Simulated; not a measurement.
# Phonons of LaCoO3 (Pm-3m) against volume

Wanted: mode Grüneisen parameters of LaCoO3 (Pm-3m).

Program: an electronic-structure code. Level of theory: DFT PBEsol, scalar-relativistic, plane waves, PAW; PAW set soft_1. Results are calculated unless marked as measured.

## Step 1: The structure

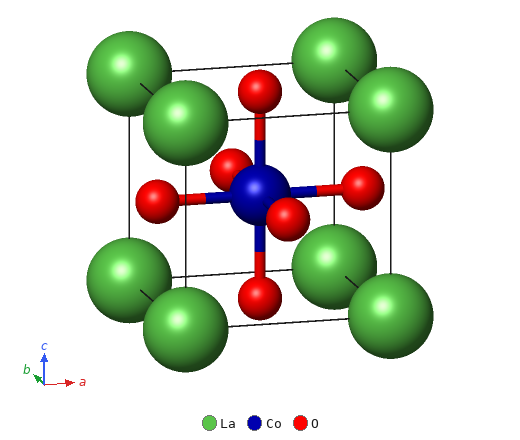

The cell as given, slightly off an axis (lanthanum green, cobalt blue, oxygen red). Some periodic images of atoms are drawn too.

## Step 2: Response at finite wavevector

The cell comes from relaxations at this level that are not shown. Stability and thermal properties need the whole zone. Linear response on a 2×2×2 q mesh gives force constants as far as a supercell of that size would.

Input file input.yaml:

```yaml
crystal:
  lattice:
    - [3.7631097361, 0.0, 0.0]
    - [0.0, 3.7631097361, 0.0]
    - [0.0, 0.0, 3.7631097361]
  atoms:
    - { symbol: La, position: [0.0, 0.0, 0.0] }
    - { symbol: Co, position: [0.5, 0.5, 0.5] }
    - { symbol: O, position: [0.5, 0.5, 0.0] }
    - { symbol: O, position: [0.0, 0.5, 0.5] }
    - { symbol: O, position: [0.5, 0.0, 0.5] }
kpoints:
  mp_grid: { grid: [12, 12, 12] }
hamiltonian:
  xc: pbesol
  pseudopotentials: { kind: paw, paw: { folder: soft_1 }, xc_functional: pbe }
scf:
  occupations: { method: methfessel_paxton, width: 0.2 }
output:
  eigenvalues: true
phonons:
  method: dfpt
  qmesh: [2, 2, 2]
  temperatures: { t_max: 1000, t_step: 50 }
  qpath:
    path:
      - [[0.0, 0.0, 0.0], [0.0, 0.5, 0.0], [0.5, 0.5, 0.0], [0.0, 0.0, 0.0], [0.5, 0.5, 0.5], [0.0, 0.5, 0.0]]
      - [[0.5, 0.5, 0.5], [0.5, 0.5, 0.0]]
    npoints: 10
```

Started as:

```console
dft run input.yaml --threads 4 --pin off --max-ram 10240MiB --backend cpu --events-out ev --progress --plain --runs-dir out
```

Numbers of over 12 decimals in the logs are rounded to 6 here.

The program printed:

```text
Engine: dft, x86_64-unknown-linux-gnu
Pseudopotentials: kind: paw
Pseudopotential: La, paw, valence charge 11, recommended cutoff 420 eV (normal), soft_1/La.paw
Pseudopotential: Co, paw, valence charge 17, recommended cutoff 420 eV (normal), soft_1/Co.paw
Pseudopotential: O, paw, valence charge 6, recommended cutoff 420 eV (normal), soft_1/O.paw
Functional definition: PBEsol
  exchange = pbesol_x
  correlation = pbesol_c
Crystal: 5 atoms, lattice volume = 53.289 Å³
Basis set: ecut = 420 eV, 1021 PW (Γ), exchange–correlation on 54×54×54 points (8 copies of the dense FFT grid, shifted against one another)
Bands: 28, of which v1, the nominal top of the filled ones, is band 23 counted from 1 (22 counted from 0)
Symmetry: 48 space group operations
k-points: 84 of 1728
Non-local potential: La, projectors of the file, l = 0: 3, l = 1: 2, l = 2: 2, l = 3: 3
Non-local potential: Co, projectors of the file, l = 0: 3, l = 1: 2, l = 2: 3, l = 3: 1
Non-local potential: O, projectors of the file, l = 0: 2, l = 1: 2, l = 2: 1
PAW form: soft (Blöchl's): semilocal exchange-correlation on the pseudo side does not see the compensation charge
PAW frozen core: La, regenerated for the run's functional, and the local potential with it (the file was generated under x = pbe(κ = 0.804, μ = 0.219515), c = pbe(β = 0.066725))
PAW frozen core: Co, regenerated for the run's functional, and the local potential with it (the file was generated under x = pbe(κ = 0.804, μ = 0.219515), c = pbe(β = 0.066725))
PAW frozen core: O, regenerated for the run's functional, and the local potential with it (the file was generated under x = pbe(κ = 0.804, μ = 0.219515), c = pbe(β = 0.066725))
PAW one-centre angular grid: La, 590 points (default); XC on 64 Gauss nodes
PAW one-centre angular grid: Co, 590 points (default); XC on 64 Gauss nodes
PAW one-centre angular grid: O, 110 points (default); XC on 64 Gauss nodes
Initial density: superposition of atomic densities (chi_scale 0.1, normalization cell, long waves kept (reshape's long-wave potential 0.00 eV rms))
Initial wavefunctions: pseudopotential atomic-orbital guess
Functional: x = pbesol(κ = 0.804, μ = 0.123457), c = pbesol(β = 0.046)
SCF iter   1: F=—  HF=-12942.210798 eV  |F-HF|=—  |Δ(HF+E_count)|=         —  Δρ=1.90e-1  dr2=1.41e1  ethr=3.10e-3  ⟨swp⟩=4.2  Hψ=8442  notcnv=0
preconditioner: auto → Kerker (q_TF=auto, 2.662 Å⁻¹)  [metal: Δε(μ)=0.005 eV  Ē_g=9.593 eV  σ=0.200 eV  W_gap=0.02  n_scr=18 (ndim 8)  ℏωp=30.5 eV  f_vac=0.000  D(μ)=5.33/eV (n_scr^D=80)]
SCF iter   2: F=—  HF=-12941.083963 eV  |F-HF|=—  |Δ(HF+E_count)|=    1.13e0  S|Δr|=    0.00e0  Δρ=9.10e-2  dr2=3.36e0  ethr=3.10e-3  ⟨swp⟩=2.2  Hψ=4429  notcnv=0  defer=28
SCF iter   3: F=—  HF=-12940.751218 eV  |F-HF|=—  |Δ(HF+E_count)|=   3.33e-1  S|Δr|=    0.00e0  Δρ=1.91e-2  dr2=2.17e-1  ethr=3.10e-3  ⟨swp⟩=2.3  Hψ=3403  notcnv=0  defer=26
SCF iter   4: F=—  HF=-12940.725481 eV  |F-HF|=—  |Δ(HF+E_count)|=   2.57e-2  S|Δr|=    0.00e0  Δρ=5.42e-3  dr2=2.24e-2  ethr=4.72e-4  ⟨swp⟩=2.0  Hψ=3097  notcnv=0  defer=22
SCF iter   5: F=—  HF=-12940.723338 eV  |F-HF|=—  |Δ(HF+E_count)|=   2.14e-3  S|Δr|=    0.00e0  Δρ=2.75e-3  dr2=1.94e-3  ethr=4.87e-5  ⟨swp⟩=2.7  Hψ=4002  notcnv=0  defer=24
SCF iter   6: F=—  HF=-12940.722666 eV  |F-HF|=—  |Δ(HF+E_count)|=   6.72e-4  S|Δr|=    0.00e0  Δρ=6.34e-4  dr2=2.71e-4  ethr=4.22e-6  ⟨swp⟩=2.0  Hψ=4273  notcnv=0  defer=25
SCF iter   7: F=—  HF=-12940.722630 eV  |F-HF|=—  |Δ(HF+E_count)|=   3.60e-5  S|Δr|=    0.00e0  Δρ=1.82e-4  dr2=3.78e-5  ethr=5.88e-7  ⟨swp⟩=2.0  Hψ=3165  notcnv=0  defer=25
SCF iter   8: F=—  HF=-12940.722626 eV  |F-HF|=—  |Δ(HF+E_count)|=   4.32e-6  S|Δr|=    0.00e0  Δρ=4.74e-5  dr2=1.17e-6  ethr=8.23e-8  ⟨swp⟩=2.1  Hψ=3469  notcnv=0  defer=24
SCF iter   9: F=—  HF=-12940.722625 eV  |F-HF|=—  |Δ(HF+E_count)|=   9.34e-7  S|Δr|=    0.00e0  Δρ=1.07e-5  dr2=3.78e-8  ethr=2.55e-9  ⟨swp⟩=2.0  Hψ=3783  notcnv=0  defer=22
SCF iter  10: F=—  HF=-12940.722625 eV  |F-HF|=—  |Δ(HF+E_count)|=   2.22e-9  S|Δr|=    0.00e0  Δρ=1.65e-6  dr2=1.63e-9  ethr=8.22e-11  ⟨swp⟩=2.1  Hψ=3916  notcnv=0  defer=22
SCF iter  11: F=—  HF=-12940.722625 eV  |F-HF|=—  |Δ(HF+E_count)|=  2.64e-10  S|Δr|=    0.00e0  Δρ=3.96e-7  dr2=6.25e-11  ethr=3.55e-12  ⟨swp⟩=2.0  Hψ=3717  notcnv=0  defer=22
SCF iter  12: F=-12940.722625 eV  HF=-12940.722625 eV  |F-HF|=3.64e-12  |Δ(HF+E_count)|=  9.09e-12  S|Δr|=    0.00e0  Δρ=5.03e-8  dr2=1.25e-12  ethr=1.00e-12  ⟨swp⟩=7.9  Hψ=11698  notcnv=0
the search or the solves at the SCF's close seem to have found levels that the self-consistency loop had missed (the run counts 1). By its estimate they hold under 1e-12 electrons; where the run keeps them, the occupations were computed again with them
SCF 1 converged in 12 iterations: F = -12940.722625 eV  dr2 = 1.25e-12
  greatest PAW one-centre occupation: 1.000 electrons in one spin orbital (limit 2), on the Co atom at site 1 (counted from 0), in its partial waves of l = 1
Initial density: read from a saved state, or passed on in memory by an earlier SCF of this step, an earlier step, the calling program or the single point that the run made first
iter 1 solved again at ethr=4.49e-8 eV; its pass at ethr=3.10e-3 eV (dr2=2.07e-5 eV) is discarded
SCF iter   1: F=—  HF=-12940.722625 eV  |F-HF|=—  |Δ(HF+E_count)|=         —  Δρ=6.22e-7  dr2=1.55e-10  ethr=4.49e-8  ⟨swp⟩=3.4  Hψ=15629  notcnv=0
eigensolver tolerance schedule: the retry pair's looser diagonalisation over-reported the residual by 133585.09 of it (diagonalisation noise at an unbounded share of the residual, at the tolerance the schedule requests for it); recorded, not acted on — ethr = c·dr2/N_el stays at c = 1.0e-1
preconditioner: auto → Kerker (q_TF=auto, 2.662 Å⁻¹)  [metal: Δε(μ)=0.023 eV  Ē_g=10.454 eV  σ=0.200 eV  W_gap=0.10  n_scr=18 (ndim 8)  ℏωp=30.5 eV  f_vac=0.000  D(μ)=4.33/eV (n_scr^D=56)]
SCF iter   2: F=—  HF=-12940.722625 eV  |F-HF|=—  |Δ(HF+E_count)|=   4.33e-7  S|Δr|=    0.00e0  Δρ=3.76e-7  dr2=4.49e-11  ethr=1.00e-12  ⟨swp⟩=3.8  Hψ=6771  notcnv=0
SCF iter   3: F=—  HF=-12940.722625 eV  |F-HF|=—  |Δ(HF+E_count)|=  3.64e-12  S|Δr|=    0.00e0  Δρ=2.16e-7  dr2=1.49e-11  ethr=1.00e-12  ⟨swp⟩=1.0  Hψ=2352  notcnv=0
SCF iter   4: F=-12940.722625 eV  HF=-12940.722625 eV  |F-HF|=1.82e-12  |Δ(HF+E_count)|=  3.64e-12  S|Δr|=    0.00e0  Δρ=8.57e-8  dr2=2.48e-12  ethr=1.00e-12  ⟨swp⟩=2.9  Hψ=5590  notcnv=0
SCF 2 converged in 4 iterations: F = -12940.722625 eV  dr2 = 2.48e-12
phonons: the bands overlap, so this run is a metal and interpolates without the dipole-dipole term. If the crystal is really an insulator or semiconductor, its LO-TO splitting is missing
NSCF: frozen V_eff on 84 k-points
NSCF: frozen V_eff on 343 k-points
DFPT response loops at q = (0, 0, 0) (fractional): preconditioner auto → Kerker (q_TF=auto, 2.662 Å⁻¹) (partly filled bands, converged f_vac=0.000); β = 1.00, the filter's whole step (`scf.mixing.beta` (0.50) is not read by the response loops under this deck's `scf.mixing.preconditioner`; to damp them name `kerker` or `kerker_dos`, under which they read `scf.mixing.beta`, and type it under 1.00, their step now; both keys bind the ground state too); Broyden in place of MSR1
NSCF: frozen V_eff on 686 k-points
DFPT response loops at q = (0, 0, -0.5) (fractional): mixed as the last ones told, above
NSCF: frozen V_eff on 686 k-points
DFPT response loops at q = (0, -0.5, -0.5) (fractional): mixed as the last ones told, above
NSCF: frozen V_eff on 686 k-points
DFPT response loops at q = (-0.5, -0.5, -0.5) (fractional): mixed as the last ones told, above
SCF converged after 12 iterations
Stability not checked: this state was not tested for a lower state beside it, because cold or Methfessel-Paxton smearing, or corrected tetrahedra, fill the levels in a way that the test cannot read (fill_not_monotonic; see scf.lower_state_search)
Free energy (F): -12940.722625 eV
Harris-Foulkes:  -12940.722625 eV  (|F-HF|=3.64e-12)
Internal energy: -12940.732787 eV  (E = F + TS)
E sigma→0 (E₀):  -12940.725165 eV
Entropy (-TS):   0.010162 eV (2.032 meV/atom)
Fermi energy:    14.502668 eV
Step filling:    the computed levels leave a gap of 0.0133 eV = 0.1 smearing widths at the electron count; against every level under it full and every level over it empty, smearing changes F+E_penalty+E_count by +4.749 meV and its σ→0 estimate by +2.209 meV
--- Per-component energies (eV) ---
  E_band       = -219.725408
  E_kinetic    = 984.732343
  E_local      = -4694.203628  (includes V_loc(G=0)·N_el)
  E_nonlocal   = 683.701651
  E_hartree    = 2049.060317
  E_xc         = -447.742642
  E_vxc        = -538.231796  (∫ρ·V_xc dr)
  E_paw        = -7336.536194  (= ΣΔE_a)
  E_vpaw       = -753.846771  (= ΣTr[D̂ρ^β])
  E_aug_tail   = 0.002207  (compensation charges beyond the density's cutoff)
  E_ewald      = -4180.210161
  E_core_change = 0.463320  (= ΣΔE_core)
  E_smearing   = 0.010162  (= −TS)
  E_closure    = -0.000000  (closes the sum)
  Σ components = -12940.722625   (vs F -12940.722625, Δ=0.00e0)
--- Band table (eV; the first three rows and the last of 84) ---
  k-point 0: bands = [... 19 lower, 12.6496, 12.8774, 12.8774, 12.8774, 13.9334, 13.9334, 16.7153, 16.7153, ... 1 higher]
  k-point 1: bands = [... 19 lower, 12.5826, 12.6537, 13.0712, 13.0712, 13.9367, 14.2574, 16.8277, 16.8629, ... 1 higher]
  k-point 2: bands = [... 19 lower, 12.4514, 12.6650, 13.4406, 13.4406, 13.9435, 14.7993, 17.1126, 17.2299, ... 1 higher]
  k-point 83: bands = [... 19 lower, 12.9145, 14.7908, 14.7908, 14.7908, 17.8713, 17.8713, 17.8713, 18.0739, ... 1 higher]
--- Phonons (Γ-DFPT): 4 representative perturbations + reference (Σ response iterations 15) ---
  ASR residual: 3.873e-5 → 0.000e0 eV/Å²; symmetrization residual: 3.700e-6 eV/Å²
  ASR residual per site (eV/Å²): 1.67e-5 3.87e-5 1.58e-5 1.58e-5 1.58e-5
  Γ frequencies (cm⁻¹): 0.00 0.00 0.00 43.33 43.33 43.33 126.31 126.31 126.31 185.12 185.12 185.12 577.49 577.49 577.49
--- Phonons (arbitrary-q DFPT): 4 irreducible q on the 2×2×2 mesh ---
  q = [0.0000, 0.0000, 0.0000] (star 1, of the zone-centre solve; hermiticity 4.39e-7, symmetrization 1.12e-12): -0.00 -0.00 0.00 43.33 43.33 43.33 126.31 126.31 126.31 185.12 185.12 185.12 577.49 577.49 577.49
  q = [0.0000, 0.0000, -0.5000] (star 3, 9 solved perturbations in 2646 linear systems a pass and spin channel, the states on 343 of 1728 k-point pairs; hermiticity 3.27e-7, symmetrization 1.40e-12): 86.43 86.43 131.19 131.19 152.89 152.89 167.49 177.04 214.56 214.56 277.06 353.29 571.60 571.60 656.23
  q = [0.0000, -0.5000, -0.5000] (star 3, 9 solved perturbations in 2646 linear systems a pass and spin channel, the states on 343 of 1728 k-point pairs; hermiticity 3.58e-7, symmetrization 1.07e-13): -196.57 67.46 67.46 80.99 178.68 178.68 201.47 201.47 255.74 329.18 329.18 382.40 563.49 632.09 683.98
  q = [-0.5000, -0.5000, -0.5000] (star 1, 4 solved perturbations in 931 linear systems a pass and spin channel, the states on 343 of 1728 k-point pairs; hermiticity 9.49e-8, symmetrization 1.76e-13): -222.95 -222.95 -222.95 115.31 115.31 115.31 294.02 294.02 294.02 359.27 359.27 359.27 627.26 627.26 710.48
  sum rule: each row above includes the acoustic sum rule's correction from the zone centre's row sums; it moved no ω² by more than (0.52 cm⁻¹)²
  mesh force constants: q→R imaginary residual 1.13e-17; ASR residual 3.873e-5 → 0.000e0 eV/Å²; symmetrization residual 1.421e-14 eV/Å²
  interpolated dispersion: 62 rows × 15 modes
  density of states and harmonic sums: on the 16×16×16 q-mesh, interpolated from the force constants of a 2×2×2 supercell (no non-analytic term)
  largest difference from the sums on the solved wave vectors: F 8.32e-2 eV, S 1.14e-4 and C_V 3.83e-5 eV/K
  zero-point energy: 0.242902 eV/cell   skipped modes (ω ≤ 0): 244, of them read as no rigid motion or as one in doubt: 241 (1.480e0 modes/cell left out, lowest -222.95 cm⁻¹)   left out of the sums: 9.87e-2 of the cell's modes: C_V's classical limit lies that fraction below 3 k_B per atom; for a crystal, a wire or a layer, F and S can be off by more, and a phonons.interpolated_qmesh denser along its periods is the remedy for the sampling
```

Wall time 9.3 min (4 threads of Intel Xeon Platinum 8259CL at 2.50GHz (Skylake/Cascade Lake), shared host); peak memory 1.9 GiB; 35 min of CPU time.

The column dr2 measures how far the density is from self-consistency, as an energy; F and HF (Harris–Foulkes) agree once it is small.

This run has no spin polarisation, although Co can carry a moment.

This step gave:

```
volume per atom                                                    : 10.66 Å³
gap on the k-mesh                                                  : 0 eV
sum-rule residual before enforcement                               : 3.87e-5 eV/Å²
lowest frequency on the path                                       : -223.0 cm⁻¹
point group                                                        : m-3m
highest frequency                                                  : 710.5 cm⁻¹
highest optical zone-centre mode (no LO-TO term)                   : 577.5 cm⁻¹
lowest optical zone-centre mode                                    : 43.33 cm⁻¹
lowest mode on the q mesh (acoustic ones at the zone centre apart) : -222.9 cm⁻¹
```

Frequencies (cm⁻¹) solved at each irreducible wavevector; negative means imaginary. Frequencies by wavevector, by row:

```csv
q in reciprocal lattice units,star,mode 1,mode 2,mode 3,mode 4,mode 13,mode 14,mode 15
0 0 0,1,0,0,0,43.3,577.5,577.5,577.5
0 0 -0.5,3,86.4,86.4,131.2,131.2,571.6,571.6,656.2
0 -0.5 -0.5,3,-196.6,67.5,67.5,81,563.5,632.1,684
-0.5 -0.5 -0.5,1,-222.9,-222.9,-222.9,115.3,627.3,627.3,710.5
```

Symmetry leaves 4 wavevectors to solve. The lowest mode among them, the acoustic zeros apart, lies at q = (-0.5, -0.5, -0.5) and is imaginary, 222.9i cm⁻¹, so the energy falls along it.

## Step 3: Relaxing at another volume, volume ratio 0.97

The volume is scaled by 0.97 and held; symmetry leaves nothing to relax, so this is a single point. The modes can then be followed against volume.

input.yaml, the sections that differ from step 2:

```yaml
crystal:
  lattice:
    - [3.7250959276, 0.0, 0.0]
    - [0.0, 3.7250959276, 0.0]
    - [0.0, 0.0, 3.7250959276]
  atoms:
    - { symbol: La, position: [0.0, 0.0, 0.0] }
    - { symbol: Co, position: [0.5, 0.5, 0.5] }
    - { symbol: O, position: [0.5, 0.5, 0.0] }
    - { symbol: O, position: [0.0, 0.5, 0.5] }
    - { symbol: O, position: [0.5, 0.0, 0.5] }
output:
  forces: true
  stress: true
  eigenvalues: true
  write_density: true
  write_potential: true
  elf: true
  volumetric_format: npy
# kpoints, hamiltonian, scf: as in step 2
# phonons: removed
```

The program printed:

```text
[...]
Crystal: 5 atoms, lattice volume = 51.691 Å³
Basis set: ecut = 420 eV, 1021 PW (Γ), exchange–correlation on 50×50×50 points (8 copies of the dense FFT grid, shifted against one another)
Bands: 28, of which v1, the nominal top of the filled ones, is band 23 counted from 1 (22 counted from 0)
Symmetry: 48 space group operations
[...]
k-points: 84 of 1728
[...]
k-point 0: bands = [... 19 lower, 13.1524, 13.4284, 13.4284, 13.4284, 14.5344, 14.5344, 17.3048, 17.3048, ... 1 higher]
  k-point 1: bands = [... 19 lower, 13.1024, 13.1568, 13.6107, 13.6107, 14.5388, 14.8687, 17.4238, 17.4598, ... 1 higher]
  k-point 2: bands = [... 19 lower, 12.9735, 13.1687, 13.9874, 13.9874, 14.5476, 15.4326, 17.7290, 17.8491, ... 1 higher]
  k-point 83: bands = [... 19 lower, 13.4319, 15.4155, 15.4155, 15.4155, 18.5795, 18.5795, 18.5795, 18.8222, ... 1 higher]
[key lines of the parts left out:]
SCF converged after 9 iterations
Free energy (F): -12940.688368 eV
Fermi energy:    15.109357 eV
P = ⅓ Tr σ = 7.0532 GPa (70.532 kbar)
```

Run time: 4.9 s. Hardware: 4 threads; peak memory 0.51 GiB; 17 s of CPU time.

Numbers from this step:

```yaml
pressure: 7.053 GPa
volume_per_atom: 10.34 Å³
```

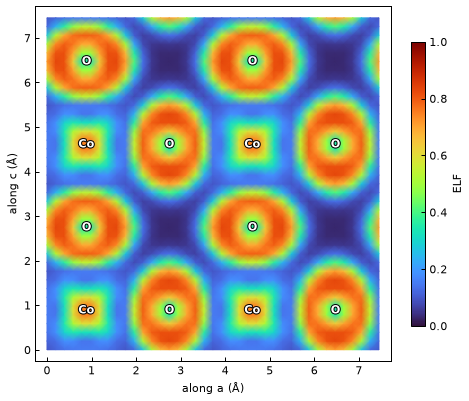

ELF in the ac plane at fractional y = 0.500, with atoms of Co and O within 0.2 Å of it. It is the smooth field of the valence electrons, not physical close to the nuclei. The map starts off the cell's origin, so that atoms lie inside it.

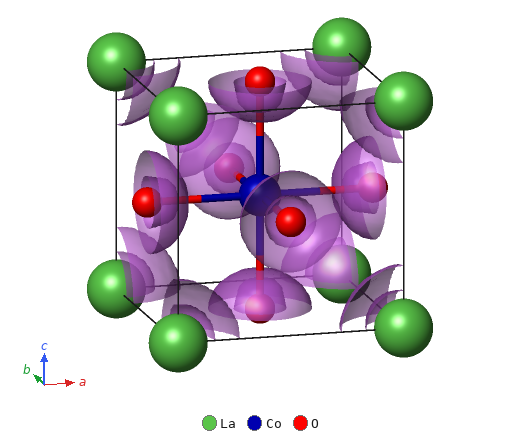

Surface of ELF = 0.76.

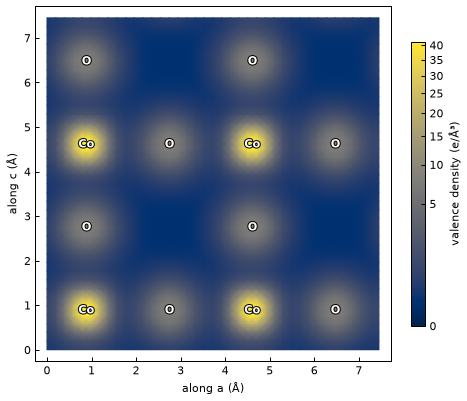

Valence density in the ac plane at fractional y = 0.500, with atoms of Co and O within 0.2 Å of it. It is the smooth field of the valence electrons, not physical close to the nuclei. The map starts off the cell's origin, so that atoms lie inside it. The colour scale is stretched toward low values.

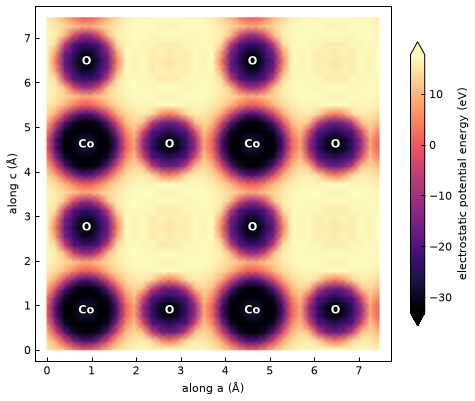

Electrostatic potential energy in the ac plane at fractional y = 0.500, with atoms of Co and O within 0.2 Å of it. With pseudopotentials it is smooth inside the atoms' cores, unlike the true potential. The map starts off the cell's origin, so that atoms lie inside it.

The run ends at a pressure of 7.05 GPa.

[end of part 1 of 2]

[Logs are printed without paths, hosts, clocks, repeated set-up lines and the standing remarks that a program may print on its own settings, such as how far it seeks lower states.]

[Hosts, paths, dates, database ids (printed as entryN), source tags and the programs' standing remarks are cut or masked in the printed files.]
